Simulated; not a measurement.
# Where the states of 1T-CdBr₂ monolayer stretched by 2 % lie

1T-CdBr₂ monolayer stretched by 2 %, a = 4.029 Å in the plane. Calculated with the PBEsol functional (a plane-wave cutoff of 420 eV and 6 × 6 × 1 k-points). The curves are smoothed (Gaussian, σ = 0.2 eV). Zero is the top of the valence band. Much of the empty weight without a curve is what the projection leaves unassigned; the run counts them as Cd 5p, though other empty shells have a part in them.

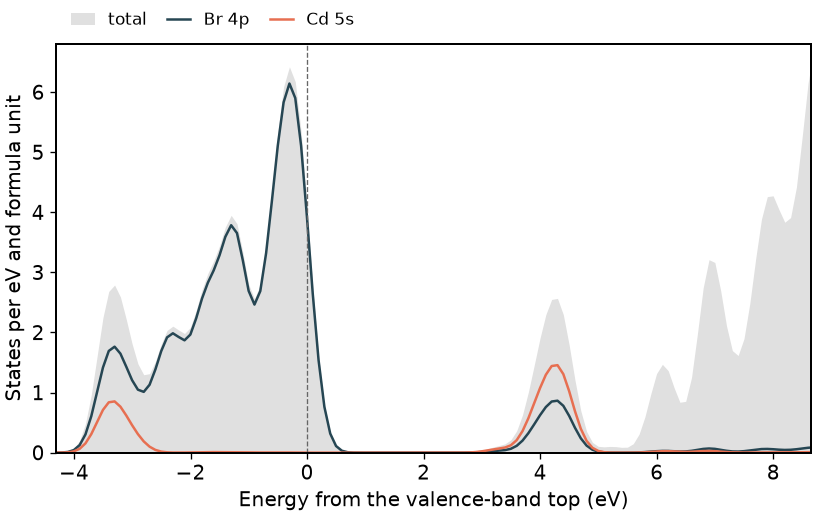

**Where in the plot is the highest peak of filled states, and what makes it?** Near −0.3 eV; almost purely Br 4p (96 %).

**What are the lowest empty states made of?** A mix of Cd 5s (57 %) and Br 4p (33 %), counted over 1.5 eV from the edge.

**What are the highest filled states made of?** Nearly all Br 4p (96 %), counted over the uppermost 1 eV.

PBEsol as a rule gives too small a gap.

The run (SCF, states at listed k-points and DOS, PBEsol, CdBr2, 3 atoms, k-mesh 6×6×1, cutoff 420 eV) took 6.5 s on 4 threads of Arm Neoverse N1, shared host.
